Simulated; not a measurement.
**Quasi-harmonic thermodynamics of CaS (Oldhamite, Fm-3m)**

Wanted: α(T), C_P(T) and B(T) of CaS (Oldhamite) in the quasi-harmonic approximation.

Measurements to reproduce:
- heat capacity C_P per formula unit 47.4 J/mol/K near room temperature (given in “High-Throughput Prediction of Finite-Temperature Properties using the Quasi-Harmonic Approximation”, 2016, arXiv:1603.06924)

Main program and level: unnamed code; DFT PBE, scalar-relativistic, plane waves, PAW, in the first sound run; inputs show where later runs differ.

The database entry behind the starting cell differs from later determinations by our own check (0.1 to 0.3 % short, probably kX units), so it need not match the best structure at ambient conditions.

### Step 1. Set-up

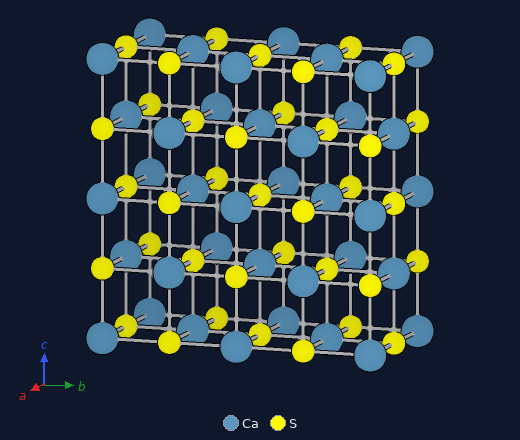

The cell as given, slightly off an axis (calcium blue, sulfur yellow). 1×2×2 cells are drawn. This picture shows the conventional cell, with its axes. Some periodic images of atoms are drawn too.

### Step 2. Probe on a coarse mesh

A cheap single point shows whether the cell is a metal or an insulator and how far it is from rest; that sets the k-mesh and the occupations of what follows.

The input, input.yaml:

```yaml
crystal:
  lattice:
    - [0.0, 2.843, 2.843]
    - [2.843, 0.0, 2.843]
    - [2.843, 2.843, 0.0]
  atoms:
    - { symbol: Ca, position: [0.0, 0.0, 0.0] }
    - { symbol: S, position: [0.5, 0.5, 0.5] }
kpoints:
  mp_grid: { grid: [6, 6, 6] }
hamiltonian:
  xc: pbe
scf:
  occupations: { method: gaussian, width: 0.1 }
output:
  forces: true
  stress: true
  eigenvalues: true
```

Started as:

```sh
> dft run input.yaml --threads 4 --pin off --max-ram 16384MiB --backend cpu --events-out ev --progress --plain --runs-dir out
```

Numbers of over 12 decimals in the logs are rounded to 6 here.

The program printed:

```text
Engine: dft, aarch64-unknown-linux-gnu
Pseudopotentials: kind: paw
Pseudopotential: Ca, paw, valence charge 10, recommended cutoff 420 eV (normal), Ca.paw
Pseudopotential: S, paw, valence charge 6, recommended cutoff 420 eV (normal), S.paw
Functional definition: PBE
  parameter kappa = 0.804
  parameter beta = 0.066725
  exchange = pbe_x(kappa = kappa, mu = beta*pi^2/3)
  correlation = pbe_c(beta = beta)
Crystal: 2 atoms, lattice volume = 45.958 Å³
Basis set: ecut = 420 eV, 893 PW (Γ), exchange–correlation on 54×54×54 points (8 copies of the dense FFT grid, shifted against one another)
Bands: 12, of which v1, the nominal top of the filled ones, is band 8 counted from 1 (7 counted from 0)
Symmetry: 48 space group operations
Space group: Fm-3m (ITA 225), of the structure as read, at distance tolerance 3.6e-5 Å
k-points: 16 of 216
Non-local potential: Ca, projectors of the file, l = 0: 3, l = 1: 2, l = 2: 2
Non-local potential: S, projectors of the file, l = 0: 2, l = 1: 2, l = 2: 2
PAW form: soft (Blöchl's): semilocal exchange-correlation on the pseudo side does not see the compensation charge
PAW one-centre angular grid: Ca, 110 points (default); XC on 64 Gauss nodes
PAW one-centre angular grid: S, 110 points (default); XC on 64 Gauss nodes
Initial density: superposition of atomic densities (neutral atoms: chi_scale 0, normalization atom), corrected by the library's trained network
Initial wavefunctions: pseudopotential atomic-orbital guess
Functional: x = pbe(κ = 0.804, μ = 0.219515), c = pbe(β = 0.066725)
SCF iter   1: F=—  HF=-2723.259970 eV  |F-HF|=—  |Δ(HF+E_count)|=         —  Δρ=3.59e-4  dr2=3.63e-5  ethr=1.77e-3  ⟨swp⟩=6.7  Hψ=1305  notcnv=0
preconditioner: auto → none  [insulator: Δε(μ)=2.346 eV  Ē_g=16.334 eV  σ=0.100 eV  W_gap=1.00  n_scr=14 (ndim 8)  ℏωp=20.5 eV  f_vac=0.000  D(μ)=0.00/eV (n_scr^D=0)  ε∞_Penn≈2.6]
SCF iter   2: F=—  HF=-2723.260023 eV  |F-HF|=—  |Δ(HF+E_count)|=   5.37e-5  Δρ=3.05e-4  dr2=6.73e-5  ethr=2.27e-7  ⟨swp⟩=3.0  Hψ=494  notcnv=0
SCF iter   3: F=—  HF=-2723.260019 eV  |F-HF|=—  |Δ(HF+E_count)|=   4.31e-6  Δρ=9.96e-5  dr2=2.41e-6  ethr=2.27e-7  ⟨swp⟩=2.9  Hψ=309  notcnv=0
SCF iter   4: F=—  HF=-2723.260033 eV  |F-HF|=—  |Δ(HF+E_count)|=   1.38e-5  Δρ=3.96e-5  dr2=5.19e-7  ethr=1.51e-8  ⟨swp⟩=2.0  Hψ=307  notcnv=0
SCF iter   5: F=—  HF=-2723.260035 eV  |F-HF|=—  |Δ(HF+E_count)|=   1.64e-6  Δρ=1.51e-5  dr2=1.49e-7  ethr=3.25e-9  ⟨swp⟩=2.4  Hψ=278  notcnv=0
SCF iter   6: F=-2723.260035 eV  HF=-2723.260035 eV  |F-HF|=1.50e-8  |Δ(HF+E_count)|=   1.80e-8  Δρ=5.02e-6  dr2=1.90e-8  ethr=6.25e-10  ⟨swp⟩=4.1  Hψ=599  notcnv=0
SCF 1 converged in 6 iterations: F = -2723.260035 eV  dr2 = 1.90e-8
  greatest PAW one-centre occupation: 0.995 electrons in one spin orbital (limit 2), on the Ca atom at site 0 (counted from 0), in its partial waves of l = 0
SCF converged after 6 iterations
Free energy (F): -2723.260035 eV
Harris-Foulkes:  -2723.260035 eV  (|F-HF|=1.50e-8)
Internal energy: -2723.260035 eV  (E = F + TS)
E sigma→0 (E₀):  -2723.260035 eV
Fermi energy:    7.194151 eV
--- Per-component energies (eV) ---
  E_band       = -133.789969
  E_kinetic    = 386.708687
  E_local      = -821.695573  (includes V_loc(G=0)·N_el)
  E_nonlocal   = 91.688315
  E_hartree    = 269.950497
  E_xc         = -236.101013
  E_vxc        = -260.928181  (∫ρ·V_xc dr)
  E_paw        = -1458.676853  (= ΣΔE_a)
  E_vpaw       = -69.465998  (= ΣTr[D̂ρ^β])
  E_aug_tail   = -0.000004  (compensation charges beyond the density's cutoff)
  E_ewald      = -955.134092
  E_smearing   = -0.000000  (= −TS)
  E_closure    = 0.000000  (closes the sum)
  Σ components = -2723.260035   (vs F -2723.260035, Δ=0.00e0)
--- Forces (eV/Å), atoms counted from 1 ---
  atom   1  Ca    -0.00000000     0.00000000     0.00000000
  atom   2  S      0.00000000     0.00000000     0.00000000
  max |Σ_I F_I| component: 3.55e-30 eV/Å
--- Stress (GPa, compression-positive) ---
        0.802220      -0.000000      -0.000000
       -0.000000       0.802220       0.000000
        0.000000       0.000000       0.802220
  P = ⅓ Tr σ = 0.8022 GPa (8.022 kbar)
--- Band table (eV; the first three rows and the last of 16) ---
  k-point 0: bands = [... 4 lower, -5.3166, 6.0186, 6.0186, 6.0186, 10.1815, 10.1815, 10.1815, 10.2025]
  k-point 1: bands = [... 4 lower, -5.1297, 4.9730, 5.6500, 5.6500, 10.1966, 10.5715, 10.5715, 11.4280]
  k-point 2: bands = [... 4 lower, -4.7243, 3.5218, 5.0876, 5.0876, 10.5597, 11.5045, 11.5045, 12.7129]
  k-point 15: bands = [... 4 lower, -4.6014, 3.9521, 4.6092, 4.6324, 9.6893, 11.9279, 11.9346, 12.5588]
```

Run time: 1.4 s. Hardware: 4 threads of Arm Neoverse V1, shared host; peak memory 0.27 GiB; 2.8 s of CPU time.

This step gave:

```
pressure          : 0.8022 GPa
gap on the k-mesh : 2.351 eV
volume per atom   : 22.98 Å³
```

The start is under 0.80 GPa at this level and looks like an insulator or semiconductor on this mesh.

### Step 3. Finding the static equilibrium

Phonons are second derivatives about a minimum, so cell and atoms are relaxed first, inside the symmetry of the start.

input.yaml, the sections that differ from step 2:

```yaml
kpoints:
  mp_grid: { grid: [8, 8, 8] }
scf:
  occupations: { method: gaussian, width: 0.02 }
relax:
  adjacent_minimum: "off"
  f_tol: 0.005
  max_steps: 80
  cell: { stress_tol: 0.05 }
# crystal, hamiltonian, output: as in step 2
```

The program printed:

```text
[...]
Crystal: 2 atoms, lattice volume = 45.958 Å³
Basis set: ecut = 420 eV, 893 PW (Γ), exchange–correlation on 54×54×54 points (8 copies of the dense FFT grid, shifted against one another)
Bands: 12, of which v1, the nominal top of the filled ones, is band 8 counted from 1 (7 counted from 0)
Symmetry: 48 space group operations
[...]
k-points: 29 of 512
[...]
SCF iter   1: F=—  HF=-2723.260657 eV  |F-HF|=—  |Δ(HF+E_count)|=         —  Δρ=3.79e-4  dr2=4.14e-5  ethr=1.77e-3  ⟨swp⟩=7.5  Hψ=2491  notcnv=0
[...]
SCF iter   6: F=-2723.260535 eV  HF=-2723.260535 eV  |F-HF|=3.25e-8  |Δ(HF+E_count)|=   1.61e-8  Δρ=7.24e-6  dr2=4.02e-8  ethr=6.25e-10  ⟨swp⟩=4.0  Hψ=1046  notcnv=0
SCF 1 converged in 6 iterations: F = -2723.260535 eV  dr2 = 4.02e-8
[...]
relax step   1: F+E_penalty+E_count = -2723.26053543 eV  Δ(F+E_penalty+E_count) = +0.000e0 eV  max|allowed force component| = 3.221e-30 eV/Å  Δτ_max = 0.0000 Å  P = +0.795 GPa  Ω = 45.958 Å³  (6 SCF iters, dr2 threshold 1.00e-7 eV, accepted)
Crystal: 2 atoms, lattice volume = 46.926 Å³
Basis set: ecut = 420 eV, 941 PW (Γ), exchange–correlation on 54×54×54 points (8 copies of the dense FFT grid, shifted against one another)
[...]
iter 1 solved again at ethr=2.94e-6 eV; its pass at ethr=3.10e-3 eV (dr2=4.71e-4 eV) is discarded
[...]
SCF iter   5: F=-2723.261607 eV  HF=-2723.261607 eV  |F-HF|=1.37e-8  |Δ(HF+E_count)|=   3.57e-7  Δρ=7.88e-6  dr2=1.44e-8  ethr=1.25e-9  ⟨swp⟩=5.0  Hψ=1619  notcnv=0
SCF 2 converged in 5 iterations: F = -2723.261607 eV  dr2 = 1.44e-8
relax step   2: F+E_penalty+E_count = -2723.26160677 eV  Δ(F+E_penalty+E_count) = -1.071e-3 eV  max|allowed force component| = 1.709e-30 eV/Å  Δτ_max = 0.0000 Å  P = -0.409 GPa  Ω = 46.926 Å³  energy of the carried Pulay correction = -3.205e-5 eV  (5 SCF iters, dr2 threshold 2.00e-7 eV, accepted)
Crystal: 2 atoms, lattice volume = 46.593 Å³
[...]
SCF iter   4: F=-2723.262054 eV  HF=-2723.262054 eV  |F-HF|=2.81e-8  |Δ(HF+E_count)|=   3.17e-7  Δρ=9.45e-6  dr2=3.85e-8  ethr=1.25e-9  ⟨swp⟩=5.8  Hψ=1646  notcnv=0
SCF 3 converged in 4 iterations: F = -2723.262054 eV  dr2 = 3.85e-8
relax step   3: F+E_penalty+E_count = -2723.26205441 eV  Δ(F+E_penalty+E_count) = -4.476e-4 eV  max|allowed force component| = 1.832e-30 eV/Å  Δτ_max = 0.0000 Å  P = -0.009 GPa  Ω = 46.593 Å³  energy of the carried Pulay correction = -2.109e-5 eV  (4 SCF iters, dr2 threshold 2.00e-7 eV, accepted)
[...]
SCF iter   1: F=—  HF=-2723.262040 eV  |F-HF|=—  |Δ(HF+E_count)|=         —  Δρ=1.39e-5  dr2=7.24e-8  ethr=8.77e-7  ⟨swp⟩=2.6  Hψ=3352  notcnv=0
eigensolver tolerance schedule: the retry pair's looser diagonalisation over-reported the residual by 1938.04 of it (diagonalisation noise at 1.22 of the residual, at the tolerance the schedule requests for it); recorded, not acted on — ethr = c·dr2/N_el stays at c = 1.0e-1
[...]
SCF iter   2: F=—  HF=-2723.262075 eV  |F-HF|=—  |Δ(HF+E_count)|=   3.48e-5  Δρ=8.39e-6  dr2=2.76e-8  ethr=4.53e-10  ⟨swp⟩=2.8  Hψ=618  notcnv=0
[...]
SCF iter   6: F=-2723.262075 eV  HF=-2723.262075 eV  |F-HF|=2.73e-12  |Δ(HF+E_count)|=  1.68e-11  Δρ=9.53e-8  dr2=4.45e-12  ethr=1.00e-12  ⟨swp⟩=5.8  Hψ=1306  notcnv=0
SCF 4 converged in 6 iterations: F = -2723.262075 eV  dr2 = 4.45e-12
relax step   4: F+E_penalty+E_count = -2723.26207520 eV  Δ(F+E_penalty+E_count) = -2.079e-5 eV  max|allowed force component| = 2.630e-30 eV/Å  Δτ_max = 0.0000 Å  P = -0.008 GPa  Ω = 46.593 Å³  stress off target by 8.43e-3 GPa  SCF on the basis re-selected at this cell (its energy is not comparable with the rows above)  (6 SCF iters)
basis re-selected at this cell: Δ(F+E_penalty+E_count) = -2.079e-5 eV, ΔP = +0.000 GPa vs the last step (what re-selecting the basis moved, of the pressure what is left beyond the Pulay correction that the steps carried, after the strain that the cell walked since its last selection, with what the two solves' SCF thresholds leave and, on support functions, any second-order correction that the steps lacked; it is no m [...]
SCF converged after 6 iterations
Free energy (F): -2723.262075 eV
[...]
Internal energy: -2723.262075 eV  (E = F + TS)
E sigma→0 (E₀):  -2723.262075 eV
Fermi energy:    7.067469 eV
[...]
--- Stress (GPa, compression-positive) ---
       -0.008431      -0.000000      -0.000000
       -0.000000      -0.008431      -0.000000
       -0.000000      -0.000000      -0.008431
  P = ⅓ Tr σ = -0.0084 GPa (-0.084 kbar)
--- Band table (eV; the first three rows and the last of 29) ---
  k-point 0: bands = [... 4 lower, -5.4139, 5.8765, 5.8765, 5.8765, 9.9748, 10.0413, 10.0413, 10.0413]
  k-point 1: bands = [... 4 lower, -5.3092, 5.2236, 5.6568, 5.6568, 10.0270, 10.2661, 10.2661, 10.7492]
  k-point 2: bands = [... 4 lower, -5.0435, 4.0735, 5.2228, 5.2228, 10.1522, 10.8365, 10.8365, 12.0190]
  k-point 28: bands = [... 4 lower, -4.6898, 4.1143, 4.1143, 4.3495, 10.6905, 10.6905, 11.8400, 12.2579]
--- Relaxed structure (3 steps of the walk, 3 accepted, 1 SCFs on fresh bases) ---
  F+E_penalty+E_count = -2723.26207520 eV   max|allowed force component| = 2.630e-30 eV/Å   (the final SCF, on the basis selected at the relaxed cell)
  cell:  # Å, volume = 46.5928 Å³
    - [0, 2.856032, 2.856032]
    - [2.856032, 0, 2.856032]
    - [2.856032, 2.856032, 0]
  atoms:
    - { symbol: Ca, position: [0, 0, 0] }
    - { symbol: S, position: [0.5, 0.5, 0.5] }
```

Run time: 1.8 s. Hardware: 4 threads; peak memory 0.3 GiB.

Step by step:

| step | energy less that of the first step (eV) | largest force component (eV/Å) | pressure (GPa) | volume (Å³) |
| --- | --- | --- | --- | --- |
| 1 | 0.0000 | 0.0000 | 0.80 | 45.96 |
| 2 | -0.0011 | 0.0000 | -0.41 | 46.93 |
| 3 | -0.0015 | 0.0000 | -0.01 | 46.59 |
| 4* | -0.0015 | 0.0000 | -0.01 | 46.59 |

Relaxation steps marked * repeat the geometry before them on a plane-wave basis chosen anew for their cell, so energy and pressure can jump there.

Forces are held to the 48 operations that the run works with; a distortion that breaks them can't arise in this run.

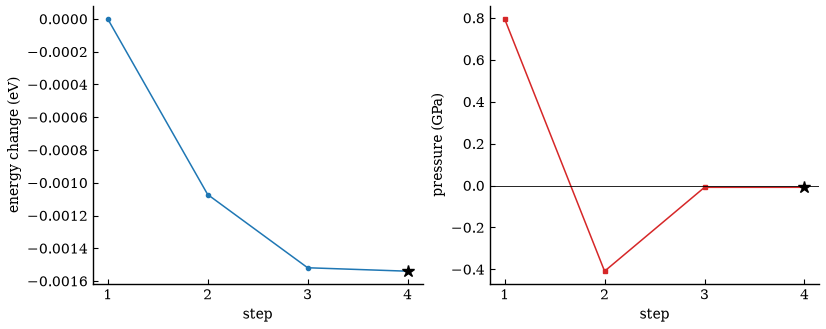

Energy and pressure along the relaxation. Stars mark steps on a basis chosen anew.

| conventional cell, symmetrised | before | after | change |
| --- | --- | --- | --- |
| a (Å) | 5.686 | 5.712 | +0.5 % |
| b (Å) | 5.686 | 5.712 | +0.5 % |
| c (Å) | 5.686 | 5.712 | +0.5 % |
| volume (Å³/atom) | 22.98 | 23.30 | +1.4 % |

The relaxed structure:

```
Ca S
1.0
     0.00000    2.85603    2.85603
     2.85603    0.00000    2.85603
     2.85603    2.85603    0.00000
Ca S
1 1
Cartesian
  0.0000 0.0000 0.0000
  2.8560 2.8560 2.8560
```

Numbers from this step:

* pressure: -0.008431 GPa
* gap on the k-mesh: 2.382 eV
* volume per atom: 23.30 Å³

The relaxation ends with a pressure of -0.01 GPa.

### Step 4. Tight relaxation

The relaxation is repeated with tighter thresholds on force and stress, since phonons are sensitive to what is left; a change of mesh or smearing in the input moves the cell too.

input.yaml, the sections that differ from step 3:

```yaml
crystal:
  lattice:
    - [0.0, 2.8560321303, 2.8560321303]
    - [2.8560321303, 0.0, 2.8560321303]
    - [2.8560321303, 2.8560321303, 0.0]
  atoms:
    - { symbol: Ca, position: [0.0, 0.0, 0.0] }
    - { symbol: S, position: [0.5, 0.5, 0.5] }
scf:
  occupations: { method: fixed }
relax:
  adjacent_minimum: "off"
  f_tol: 0.001
  max_steps: 60
  cell: { stress_tol: 0.01 }
# kpoints, hamiltonian, output: as in step 3
```

The program printed:

```text
[...]
Crystal: 2 atoms, lattice volume = 46.593 Å³
Basis set: ecut = 420 eV, 941 PW (Γ), exchange–correlation on 54×54×54 points (8 copies of the dense FFT grid, shifted against one another)
Bands: 12, of which v1, the nominal top of the filled ones, is band 8 counted from 1 (7 counted from 0)
Symmetry: 48 space group operations
[...]
k-points: 29 of 512
[...]
k-point 28: bands = [... 4 lower, -4.6898, 4.1143, 4.1143, 4.3495, 10.6905, 10.6905, 11.8400, 12.2579]
--- Relaxed structure (1 steps of the walk, 1 accepted, 1 SCFs on fresh bases) ---
[...]
cell:  # Å, volume = 46.5928 Å³
    - [0.0, 2.8560321303, 2.8560321303]
    - [2.8560321303, 0.0, 2.8560321303]
    - [2.8560321303, 2.8560321303, 0.0]
  atoms:
    - { symbol: Ca, position: [0.0, 0.0, 0.0] }
    - { symbol: S, position: [0.500000, 0.500000, 0.500000] }
[key lines of the parts left out:]
SCF converged after 8 iterations
Free energy (F): -2723.262075 eV
Fermi energy:    5.876509 eV
P = ⅓ Tr σ = -0.0084 GPa (-0.084 kbar)
```

Wall time 1.6 s (4 threads); peak memory 0.3 GiB; 4.1 s of CPU time.

Little changed from the start: no atom moved by 0.005 Å and no cell edge by 0.1 %.

This step gave:

```
pressure : -0.008432 GPa
```

The residual pressure is -0.0084 GPa, small enough for phonons.

(Part 1 of 2 ends here.)

[Logs are printed without paths, hosts, clocks, repeated set-up lines and the standing remarks that a program may print on its own settings, such as how far it seeks lower states.]

[Hosts, paths, dates, database ids (printed as entryN), source tags and the programs' standing remarks are cut or masked in the printed files.]

[A step with changed settings may run another functional than the one named; its input shows which.]
